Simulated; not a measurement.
# BaBr₂: crystal structure

BaBr₂ in the orthorhombic space group Pnma; a = 8.364 Å, b = 5.064 Å and c = 10.051 Å. This is the relaxed structure, by PBE.

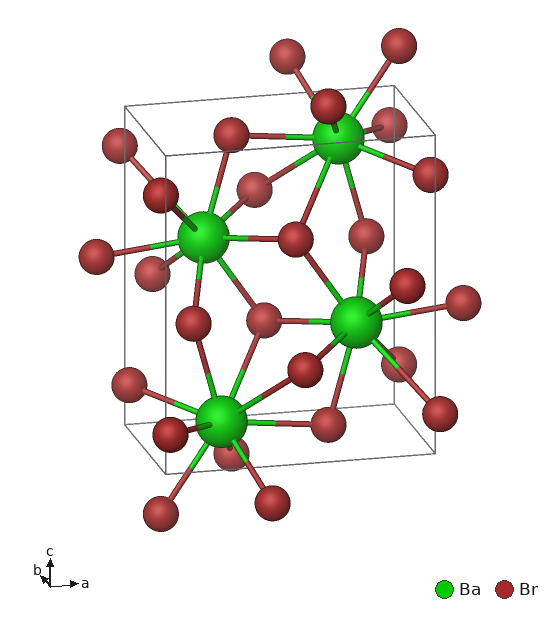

The frame is the conventional cell. Atoms beyond the cell are drawn where they complete the neighbours of those inside.

Around each Ba lie nine Br, at the corners of a distorted tricapped trigonal prism, seven at 3.28–3.41 Å and two at 3.92 Å. Taken together, the bonds run through the whole crystal in three dimensions.

With 4 formula units in a cell of 425.7 Å³ the density is 4.64 g/cm³. The relaxed cell's volume is 4.5 % larger than the measured one.

Run time: 59 s on 4 threads of Arm Neoverse V1, shared host (cell relaxation, PBE, BaBr2, 12 atoms, k-mesh 4×6×3, cutoff 420 eV).
